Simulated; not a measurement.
# AgI: the gap under uniform expansion and compression

AgI, cubic, space group F4̄3m (No. 216); a = 6.324 Å. The volume was set and the cell shape and atoms relaxed; bands by Quantum ESPRESSO with LDA. The gap is that between the band edges, searched over the whole zone.

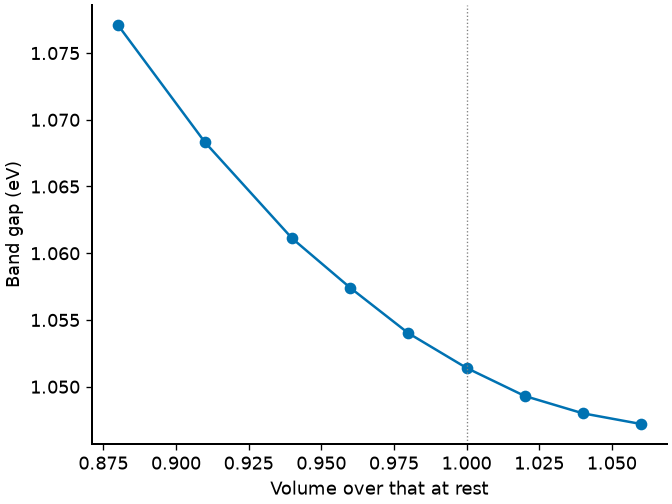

Around the cell at rest the gap narrows as the crystal expands: dE_g/d(ln V) is −0.1 eV, or 3 meV/GPa. The gap is direct, at Γ, at every volume shown. The gap itself is probably too small, as LDA gaps mostly are. The runs have no spin–orbit coupling.

Unless a measurement is named, the values are calculated.

Measured cost of this study's runs, whether or not they are used above (Quantum ESPRESSO's pw.x, LDA, AgI, 2 atoms, cutoff 40 Ry), all on 4 MPI ranks of Arm Neoverse V2, shared host:

| run | k-mesh | dense mesh | runs | wall time |
| --- | --- | --- | --- | --- |
| SCF | 6×6×6 | – | 11 | 3.3 to 3.8 s each |
| cell relaxation | 6×6×6 | – | 1 | 19 s |
| states at fixed density | 14×14×14 | 14×14×14 | 9 | 11 s each |
| bands at fixed density | – | – | 18 | 5.5 to 11 s each |

Each time is that of one step. Some steps read the files of earlier runs, which need not all be listed here.

[This study's Quantum ESPRESSO runs used version 7.5.]
